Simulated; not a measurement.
**Geometry relaxation, with input and output: La₄Mn₄Cu₄Ge₇ (part 1 of 4)**

The run: geometry relaxation of La₄Mn₄Cu₄Ge₇ (defect cell, 19 atoms in the cell). Method and program: DFT PBEsol, scalar-relativistic, plane waves, PAW, spin-polarised.

The structure derives from a Materials Project entry. It belongs to a series of runs on one base structure; here: V_Ge, charge +0, atoms relaxed at the host's cell. Figures and captions count atoms from 1; the log counts them from 0 in places.

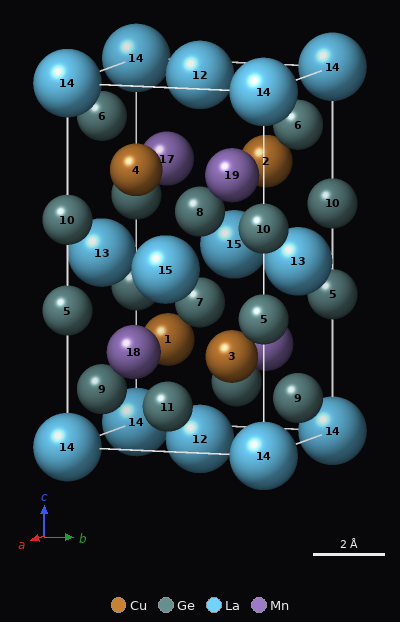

Figure 1. The structure as given in the input (spheres-only view of the cell of the calculation, seen slightly off an axis; atoms are numbered from 1 in the order of the input). An atom can appear more than once, as a periodic image.

Key numbers

```csv
quantity,value
outcome,converged
electrons treated,278
free energy,−96257.0767 eV
Fermi energy,12.945 eV
gap on the k-point mesh,none (metallic)
net moment of the cell,15.09 μB
integrated absolute moment,16.28 μB
final volume,360.64 Å³
largest force (length of the vector) at the end,0.004 eV/Å
hardware,"8 threads of Arm Neoverse V2, 24 GiB of memory available, shared host"
wall time,7.6 min (CPU time 58 min)
peak memory,2.8 GiB
```

Notes

The electronic state found may not be the lowest one.

Input
```yaml
crystal:
  lattice:
    - [4.1644115843, 4.1644115843, 0.0]
    - [4.1644115843, -4.1644115843, 0.0]
    - [0.0, 0.0, -10.3977040236]
  atoms:
    - { symbol: Cu, position: [0.25, 0.25, 0.25] }
    - { symbol: Cu, position: [0.2568325446, 0.7523937567, 0.7525877941] }
    - { symbol: Cu, position: [0.75, 0.75, 0.25] }
    - { symbol: Cu, position: [0.7538388635, 0.2636626956, 0.7512200871] }
    - { symbol: Ge, position: [0.0, 0.0, 0.3752925902] }
    - { symbol: Ge, position: [0.5, 0.0, 0.8752925902] }
    - { symbol: Ge, position: [0.5, 0.5, 0.3752925902] }
    - { symbol: Ge, position: [0.5, 0.5, 0.6247074098] }
    - { symbol: Ge, position: [0.5, 0.0, 0.1247074098] }
    - { symbol: Ge, position: [0.0, 0.0, 0.6247074098] }
    - { symbol: Ge, position: [-0.005791708, 0.5090702361, 0.1233681746] }
    - { symbol: La, position: [0.5, 0.5, 0.0] }
    - { symbol: La, position: [0.5, 0.0, 0.5] }
    - { symbol: La, position: [0.0, 0.0, 0.0] }
    - { symbol: La, position: [0.0, 0.5, 0.5] }
    - { symbol: Mn, position: [0.25, 0.75, 0.25], spin: 3.36 }
    - { symbol: Mn, position: [0.2538937661, 0.2449961413, 0.7471211773], spin: 3.36 }
    - { symbol: Mn, position: [0.75, 0.25, 0.25], spin: 3.36 }
    - { symbol: Mn, position: [0.7531510943, 0.7529711173, 0.7481519815], spin: 3.36 }
basis:
  ecutwfc: 420
  xc_grid: 2
kpoints:
  mp_grid: { grid: [4, 4, 2], shift: [0.5, 0.5, 0.5] }
hamiltonian:
  xc: pbesol
scf:
  occupations: { method: gaussian, width: 0.05 }
  lower_state_search: "off"
output:
  forces: true
  stress: false
  eigenvalues: true
  populations: true
  write_density: true
  write_potential: true
  elf: true
  volumetric_format: npy
magnetization:
  spin_polarized: true
relax:
  adjacent_minimum: "off"
  f_tol: 0.03
  max_steps: 40
```

Command:
```bash
dft run input.yaml --threads 8 --pin off --max-ram 14336MiB --backend cpu --events-out ev --progress --plain --runs-dir out
```

Output
```
La: projections on atomic orbitals take those of the free atom [Kr 4d10] 4f0 5s2 5p6 5d1 6s2, of charge +0.00 (hamiltonian.pseudopotentials.projection_atoms); the dataset's partial waves leave at most 1.9e-5 of an orbital's norm unspanned inside its sphere
Engine: dft, aarch64-unknown-linux-gnu
Pseudopotentials: kind: paw
Pseudopotential: Cu, paw, valence charge 19, recommended cutoff 420 eV (normal), Cu.paw
Pseudopotential: Ge, paw, valence charge 14, recommended cutoff 420 eV (normal), Ge.paw
Pseudopotential: La, paw, valence charge 11, recommended cutoff 420 eV (normal), La.paw
Pseudopotential: Mn, paw, valence charge 15, recommended cutoff 420 eV (normal), Mn.paw
Functional definition: PBEsol
  exchange = pbesol_x
  correlation = pbesol_c
Crystal: 19 atoms, lattice volume = 360.641 Å³
Basis set: ecut = 420 eV, 6991 PW (Γ), exchange–correlation on 80×80×144 points (8 copies of the dense FFT grid, shifted against one another)
Bands: 175, of which v1, the nominal top of the filled ones, is band 139 counted from 1 (138 counted from 0)
Symmetry: 1 space group operations
Space group: P1 (ITA 1), of the structure as read, at distance tolerance 7.1e-5 Å
Magnetic group: BNS 1.1 (UNI 1), of the structure as read, at distance tolerance 7.1e-5 Å
k-points: 16 of 32 (time reversal used)
Non-local potential: Cu, projectors of the file, l = 0: 3, l = 1: 2, l = 2: 3, l = 3: 1
Non-local potential: Ge, projectors of the file, l = 0: 2, l = 1: 2, l = 2: 3, l = 3: 1
Non-local potential: La, projectors of the file, l = 0: 3, l = 1: 2, l = 2: 2, l = 3: 3
Non-local potential: Mn, projectors of the file, l = 0: 3, l = 1: 2, l = 2: 3, l = 3: 1
PAW form: soft (Blöchl's): semilocal exchange-correlation on the pseudo side does not see the compensation charge
PAW frozen core: Cu, regenerated for the run's functional, and the local potential with it (the file was generated under x = pbe(κ = 0.804, μ = 0.2195149727645171), c = pbe(β = 0.06672455060314922))
PAW frozen core: Ge, regenerated for the run's functional, and the local potential with it (the file was generated under x = pbe(κ = 0.804, μ = 0.2195149727645171), c = pbe(β = 0.06672455060314922))
PAW frozen core: La, regenerated for the run's functional, and the local potential with it (the file was generated under x = pbe(κ = 0.804, μ = 0.2195149727645171), c = pbe(β = 0.06672455060314922))
PAW frozen core: Mn, regenerated for the run's functional, and the local potential with it (the file was generated under x = pbe(κ = 0.804, μ = 0.2195149727645171), c = pbe(β = 0.06672455060314922))
PAW one-centre angular grid: Cu, 590 points (default); XC on 64 Gauss nodes
PAW one-centre angular grid: Ge, 590 points (default); XC on 64 Gauss nodes
PAW one-centre angular grid: La, 590 points (default); XC on 64 Gauss nodes
PAW one-centre angular grid: Mn, 590 points (default); XC on 64 Gauss nodes
Initial density: superposition of atomic densities (chi_scale 0.1, normalization cell, long waves kept (reshape's long-wave potential 0.05 eV rms))
Starting moments: Σ|m| = 13.44 μB on 4 of 19 sites
Initial wavefunctions: pseudopotential atomic-orbital guess
Functional: x = pbesol(κ = 0.804, μ = 0.12345679012345678), c = pbesol(β = 0.046)
SCF iter   1: F=—  HF=-96319.261633 eV  |F-HF|=—  |Δ(HF+E_count)|=         —  Δρ=4.48e-1 (↑4.32e-1 ↓4.48e-1)  dr2=2.82e3  dr2_m=7.63e0  M=5.740 μB ∫|m|=9.747 μB  β_m=0.30  ethr=3.10e-3  ⟨swp⟩=6.0  Hψ=18580  notcnv=0
preconditioner: auto → Kerker (q_TF=auto, 2.612 Å⁻¹)  [metal: Δε(μ)=0.006 eV  Ē_g=12.566 eV  σ=0.050 eV  W_gap=0.07  n_scr=108 (ndim 8)  ℏωp=28.1 eV  f_vac=0.000  D(μ)=59.70/eV (n_scr^D=1018)]
spin=Collinear: Kerker preconditioning applied to the charge; magnetization (m = ρ↑ − ρ↓) channel mixes plain (no charge-response kernel on spin).
SCF iter   2: F=—  HF=-96425.278696 eV  |F-HF|=—  |Δ(HF+E_count)|=    1.06e2  Δρ=2.33e-1 (↑2.33e-1 ↓2.06e-1)  dr2=4.42e2  dr2_m=3.68e0  M=11.527 μB ∫|m|=12.285 μB  β_m=0.30  ethr=3.10e-3  ⟨swp⟩=7.1  Hψ=23622  notcnv=0  defer=627
SCF iter   3: F=—  HF=-96286.381079 eV  |F-HF|=—  |Δ(HF+E_count)|=    1.39e2  Δρ=1.15e-1 (↑1.15e-1 ↓1.15e-1)  dr2=1.17e2  dr2_m=3.60e-1  M=13.894 μB ∫|m|=14.877 μB  β_m=0.30  ethr=3.10e-3  ⟨swp⟩=4.3  Hψ=16273  notcnv=0  defer=781
SCF iter   4: F=—  HF=-96264.275232 eV  |F-HF|=—  |Δ(HF+E_count)|=    2.21e1  Δρ=6.99e-2 (↑6.81e-2 ↓6.99e-2)  dr2=4.99e1  dr2_m=1.76e-1  M=14.169 μB ∫|m|=15.245 μB  β_m=0.30  ethr=3.10e-3  ⟨swp⟩=3.4  Hψ=13238  notcnv=0  defer=781
SCF iter   5: F=—  HF=-96258.284396 eV  |F-HF|=—  |Δ(HF+E_count)|=    5.99e0  Δρ=2.33e-2 (↑2.33e-2 ↓2.24e-2)  dr2=7.78e0  dr2_m=1.11e-1  M=14.102 μB ∫|m|=15.221 μB  β_m=0.30  ethr=3.10e-3  ⟨swp⟩=3.1  Hψ=11628  notcnv=0  defer=782
SCF iter   6: F=—  HF=-96258.653313 eV  |F-HF|=—  |Δ(HF+E_count)|=   3.69e-1  Δρ=3.16e-2 (↑3.08e-2 ↓3.16e-2)  dr2=1.19e1  dr2_m=9.85e-2  M=14.282 μB ∫|m|=15.387 μB  β_m=0.30  ethr=2.80e-3  ⟨swp⟩=2.1  Hψ=8360  notcnv=0  defer=790
SCF iter   7: F=—  HF=-96257.502242 eV  |F-HF|=—  |Δ(HF+E_count)|=    1.15e0  Δρ=1.87e-2 (↑1.87e-2 ↓1.78e-2)  dr2=3.36e0  dr2_m=4.73e-2  M=14.225 μB ∫|m|=15.425 μB  β_m=0.30  ethr=2.80e-3  ⟨swp⟩=5.5  Hψ=9259  notcnv=0  defer=790
SCF iter   8: F=—  HF=-96256.742042 eV  |F-HF|=—  |Δ(HF+E_count)|=   7.60e-1  Δρ=4.73e-3 (↑3.13e-3 ↓4.73e-3)  dr2=1.35e-1  dr2_m=2.80e-2  M=14.229 μB ∫|m|=15.430 μB  β_m=0.30  ethr=1.21e-3  ⟨swp⟩=2.1  Hψ=11202  notcnv=0  defer=793
SCF iter   9: F=—  HF=-96256.847038 eV  |F-HF|=—  |Δ(HF+E_count)|=   1.05e-1  Δρ=3.75e-3 (↑3.75e-3 ↓2.37e-3)  dr2=6.09e-2  dr2_m=1.62e-2  M=14.273 μB ∫|m|=15.492 μB  β_m=0.30  ethr=4.84e-5  ⟨swp⟩=3.8  Hψ=14432  notcnv=0  defer=793
Mixer restart at iter 9: flushing history
spin-set hold released at iteration 9 (the charge has settled, or the pull on large starting moments outlasts its swing): the magnetisation degrees of freedom join the quasi-Newton model from the next iteration; the mixer history was flushed
SCF iter  10: F=—  HF=-96256.827936 eV  |F-HF|=—  |Δ(HF+E_count)|=   1.91e-2  Δρ=6.25e-3 (↑4.30e-3 ↓6.25e-3)  dr2=2.66e-1  dr2_m=1.13e-2  M=14.288 μB ∫|m|=15.511 μB  β_m=0.34  ethr=2.19e-5  ⟨swp⟩=2.9  Hψ=10280  notcnv=0  defer=793
SCF iter  11: F=—  HF=-96256.828825 eV  |F-HF|=—  |Δ(HF+E_count)|=   8.89e-4  Δρ=2.65e-3 (↑1.38e-3 ↓2.65e-3)  dr2=3.51e-2  dr2_m=7.58e-3  M=14.379 μB ∫|m|=15.604 μB  β_m=0.48  ethr=2.19e-5  ⟨swp⟩=2.0  Hψ=10431  notcnv=0  defer=793
SCF iter  12: F=—  HF=-96256.836816 eV  |F-HF|=—  |Δ(HF+E_count)|=   7.99e-3  Δρ=3.32e-3 (↑3.32e-3 ↓3.28e-3)  dr2=1.94e-1  dr2_m=2.41e-3  M=14.397 μB ∫|m|=15.625 μB  β_m=0.35  ethr=1.26e-5  ⟨swp⟩=3.4  Hψ=9901  notcnv=0  defer=793
SCF iter  13: F=—  HF=-96256.820267 eV  |F-HF|=—  |Δ(HF+E_count)|=   1.65e-2  Δρ=9.77e-4 (↑9.77e-4 ↓4.54e-4)  dr2=4.48e-3  dr2_m=8.94e-4  M=14.493 μB ∫|m|=15.722 μB  β_m=0.44  ethr=1.26e-5  ⟨swp⟩=2.6  Hψ=9331  notcnv=0  defer=793
SCF iter  14: F=—  HF=-96256.820699 eV  |F-HF|=—  |Δ(HF+E_count)|=   4.32e-4  Δρ=9.23e-4 (↑5.38e-4 ↓9.23e-4)  dr2=7.13e-3  dr2_m=8.75e-4  M=14.545 μB ∫|m|=15.766 μB  β_m=0.44  ethr=1.61e-6  ⟨swp⟩=2.0  Hψ=10000  notcnv=0  defer=793
SCF iter  15: F=—  HF=-96256.821854 eV  |F-HF|=—  |Δ(HF+E_count)|=   1.15e-3  Δρ=5.38e-4 (↑4.21e-4 ↓5.38e-4)  dr2=2.41e-3  dr2_m=3.32e-4  M=14.578 μB ∫|m|=15.792 μB  β_m=0.56  ethr=1.61e-6  ⟨swp⟩=2.0  Hψ=6901  notcnv=0  defer=793
SCF iter  16: F=—  HF=-96256.821915 eV  |F-HF|=—  |Δ(HF+E_count)|=   6.10e-5  Δρ=4.91e-4 (↑4.29e-4 ↓4.91e-4)  dr2=3.66e-3  dr2_m=1.37e-4  M=14.599 μB ∫|m|=15.808 μB  β_m=0.51  ethr=8.67e-7  ⟨swp⟩=2.3  Hψ=8289  notcnv=0  defer=793
SCF iter  17: F=—  HF=-96256.821759 eV  |F-HF|=—  |Δ(HF+E_count)|=   1.56e-4  Δρ=1.61e-4 (↑1.11e-4 ↓1.61e-4)  dr2=1.98e-4  dr2_m=1.56e-5  M=14.631 μB ∫|m|=15.834 μB  β_m=0.63  ethr=8.67e-7  ⟨swp⟩=2.0  Hψ=6082  notcnv=0  defer=793
SCF iter  18: F=—  HF=-96256.821857 eV  |F-HF|=—  |Δ(HF+E_count)|=   9.81e-5  Δρ=2.80e-4 (↑2.17e-4 ↓2.80e-4)  dr2=1.10e-3  dr2_m=1.02e-5  M=14.642 μB ∫|m|=15.842 μB  β_m=0.63  ethr=7.14e-8  ⟨swp⟩=2.1  Hψ=9382  notcnv=0  defer=793
SCF iter  19: F=—  HF=-96256.821820 eV  |F-HF|=—  |Δ(HF+E_count)|=   3.67e-5  Δρ=1.30e-4 (↑8.63e-5 ↓1.30e-4)  dr2=1.68e-4  dr2_m=6.00e-6  M=14.644 μB ∫|m|=15.844 μB  β_m=0.52  ethr=7.14e-8  ⟨swp⟩=2.0  Hψ=9294  notcnv=0  defer=793
SCF iter  20: F=—  HF=-96256.821811 eV  |F-HF|=—  |Δ(HF+E_count)|=   9.22e-6  Δρ=8.11e-5 (↑6.95e-5 ↓8.11e-5)  dr2=5.46e-5  dr2_m=2.42e-6  M=14.648 μB ∫|m|=15.846 μB  β_m=0.48  ethr=6.05e-8  ⟨swp⟩=2.0  Hψ=8891  notcnv=0  defer=793
SCF iter  21: F=-96256.821800 eV  HF=-96256.821806 eV  |F-HF|=5.66e-6  |Δ(HF+E_count)|=   5.00e-6  Δρ=2.74e-5 (↑1.97e-5 ↓2.74e-5)  dr2=7.05e-6  dr2_m=8.63e-7  M=14.652 μB ∫|m|=15.849 μB  ethr=8.09e-9  ⟨swp⟩=19.5  Hψ=62619  notcnv=0
SCF 1 converged in 21 iterations: F = -96256.821800 eV  dr2 = 7.05e-6
  greatest PAW one-centre occupation: 1.002 electrons in one spin orbital (limit 2), on the Mn atom at site 18 (counted from 0), in its partial waves of l = 1
relax step   1: F+E_penalty+E_count = -96256.82180024 eV  Δ(F+E_penalty+E_count) = +0.000e0 eV  max|allowed force component| = 6.391e-1 eV/Å  Δτ_max = 0.0000 Å  (21 SCF iters, dr2 threshold 2.25e-5 eV, accepted)
Initial density: handed on by an earlier stage of this run
Starting moments: Σ|m| = 13.44 μB on 4 of 19 sites; this step starts from the density that it was given
Initial wavefunctions: those handed on with the density
iter 1 solved again at ethr=6.82e-5 eV; its pass at ethr=3.10e-3 eV (dr2=1.90e-1 eV) is discarded
SCF iter   1: F=—  HF=-96256.986327 eV  |F-HF|=—  |Δ(HF+E_count)|=         —  Δρ=4.54e-3 (↑3.28e-3 ↓4.54e-3)  dr2=1.90e-1  dr2_m=2.96e-2  M=14.870 μB ∫|m|=16.024 μB  β_m=0.30  ethr=6.82e-5  ⟨swp⟩=1.0  Hψ=17855  notcnv=0  defer=419
preconditioner: auto → Kerker (q_TF=auto, 2.612 Å⁻¹)  [metal: Δε(μ)=0.002 eV  Ē_g=13.692 eV  σ=0.050 eV  W_gap=0.02  n_scr=108 (ndim 8)  ℏωp=28.1 eV  f_vac=0.000  D(μ)=16.29/eV (n_scr^D=148)]
spin=Collinear: Kerker preconditioning applied to the charge; magnetization (m = ρ↑ − ρ↓) channel mixes plain (no charge-response kernel on spin).
SCF iter   2: F=—  HF=-96256.982518 eV  |F-HF|=—  |Δ(HF+E_count)|=   3.81e-3  Δρ=2.94e-3 (↑2.71e-3 ↓2.94e-3)  dr2=9.93e-2  dr2_m=1.56e-2  M=14.880 μB ∫|m|=16.031 μB  β_m=0.53  ethr=6.82e-5  ⟨swp⟩=2.0  Hψ=5148  notcnv=0  defer=419
SCF iter   3: F=—  HF=-96256.991393 eV  |F-HF|=—  |Δ(HF+E_count)|=   8.88e-3  Δρ=4.35e-3 (↑2.85e-3 ↓4.35e-3)  dr2=2.88e-1  dr2_m=5.24e-3  M=14.972 μB ∫|m|=16.093 μB  β_m=0.16  ethr=3.57e-5  ⟨swp⟩=2.5  Hψ=10086  notcnv=0  defer=419  recentre
SCF iter   4: F=—  HF=-96256.978668 eV  |F-HF|=—  |Δ(HF+E_count)|=   1.27e-2  Δρ=1.90e-3 (↑1.64e-3 ↓1.90e-3)  dr2=4.70e-2  dr2_m=6.01e-3  M=14.929 μB ∫|m|=16.069 μB  β_m=0.28  ethr=3.57e-5  ⟨swp⟩=2.2  Hψ=6520  notcnv=0  defer=419
SCF iter   5: F=—  HF=-96256.974356 eV  |F-HF|=—  |Δ(HF+E_count)|=   4.31e-3  Δρ=5.96e-4 (↑4.26e-4 ↓5.96e-4)  dr2=4.03e-3  dr2_m=4.79e-4  M=14.997 μB ∫|m|=16.119 μB  β_m=0.45  ethr=1.69e-5  ⟨swp⟩=2.0  Hψ=9404  notcnv=0  defer=420
SCF iter   6: F=—  HF=-96256.974237 eV  |F-HF|=—  |Δ(HF+E_count)|=   1.19e-4  Δρ=4.09e-4 (↑3.83e-4 ↓4.09e-4)  dr2=2.21e-3  dr2_m=7.21e-5  M=15.002 μB ∫|m|=16.124 μB  β_m=0.39  ethr=1.45e-6  ⟨swp⟩=2.0  Hψ=10079  notcnv=0  defer=792
SCF iter   7: F=—  HF=-96256.974060 eV  |F-HF|=—  |Δ(HF+E_count)|=   1.78e-4  Δρ=1.31e-4 (↑1.09e-4 ↓1.31e-4)  dr2=2.59e-4  dr2_m=1.72e-5  M=15.014 μB ∫|m|=16.136 μB  β_m=0.45  ethr=7.96e-7  ⟨swp⟩=2.0  Hψ=9114  notcnv=0  defer=792
SCF iter   8: F=—  HF=-96256.974055 eV  |F-HF|=—  |Δ(HF+E_count)|=   4.80e-6  Δρ=9.68e-5 (↑8.78e-5 ↓9.68e-5)  dr2=1.06e-4  dr2_m=9.17e-6  M=15.015 μB ∫|m|=16.136 μB  β_m=0.54  ethr=9.32e-8  ⟨swp⟩=2.0  Hψ=5839  notcnv=0  defer=792
SCF iter   9: F=—  HF=-96256.974061 eV  |F-HF|=—  |Δ(HF+E_count)|=   6.31e-6  Δρ=1.08e-4 (↑9.30e-5 ↓1.08e-4)  dr2=1.72e-4  dr2_m=3.98e-6  M=15.014 μB ∫|m|=16.135 μB  β_m=0.48  ethr=3.82e-8  ⟨swp⟩=2.0  Hψ=8748  notcnv=0  defer=792
SCF iter  10: F=—  HF=-96256.974055 eV  |F-HF|=—  |Δ(HF+E_count)|=   6.09e-6  Δρ=7.11e-5 (↑4.50e-5 ↓7.11e-5)  dr2=4.79e-5  dr2_m=1.73e-6  M=15.013 μB ∫|m|=16.135 μB  β_m=0.39  ethr=3.82e-8  ⟨swp⟩=2.0  Hψ=8754  notcnv=0  defer=792
SCF iter  11: F=-96256.974046 eV  HF=-96256.974052 eV  |F-HF|=5.69e-6  |Δ(HF+E_count)|=   3.67e-6  Δρ=2.40e-5 (↑1.70e-5 ↓2.40e-5)  dr2=6.97e-6  dr2_m=4.88e-7  M=15.014 μB ∫|m|=16.136 μB  ethr=9.18e-9  ⟨swp⟩=16.4  Hψ=54453  notcnv=0
SCF 2 converged in 11 iterations: F = -96256.974046 eV  dr2 = 6.97e-6
[... from here on the iterations of each SCF are left out, up to the last one ...]
relax step   2: F+E_penalty+E_count = -96256.97404589 eV  Δ(F+E_penalty+E_count) = -1.522e-1 eV  max|allowed force component| = 3.897e-1 eV/Å  Δτ_max = 0.1173 Å  (11 SCF iters, dr2 threshold 2.55e-5 eV, accepted)
[... from here on the SCF iterations and repeated set-up lines of each step are left out, up to the last step ...]
SCF 3 converged in 12 iterations: F = -96257.060984 eV  dr2 = 4.81e-6
relax step   3: F+E_penalty+E_count = -96257.06098368 eV  Δ(F+E_penalty+E_count) = -8.694e-2 eV  max|allowed force component| = 1.259e-1 eV/Å  Δτ_max = 0.1827 Å  (12 SCF iters, dr2 threshold 9.49e-6 eV, accepted)
SCF 4 converged in 12 iterations: F = -96257.075589 eV  dr2 = 1.30e-6
relax step   4: F+E_penalty+E_count = -96257.07558922 eV  Δ(F+E_penalty+E_count) = -1.461e-2 eV  max|allowed force component| = 4.868e-2 eV/Å  Δτ_max = 0.0750 Å  (12 SCF iters, dr2 threshold 1.66e-6 eV, accepted)
SCF 5 converged in 12 iterations: F = -96257.076195 eV  dr2 = 8.32e-8
relax step   5: F+E_penalty+E_count = -96257.07619493 eV  Δ(F+E_penalty+E_count) = -6.057e-4 eV  max|allowed force component| = 3.319e-2 eV/Å  Δτ_max = 0.0335 Å  (12 SCF iters, accepted)
```
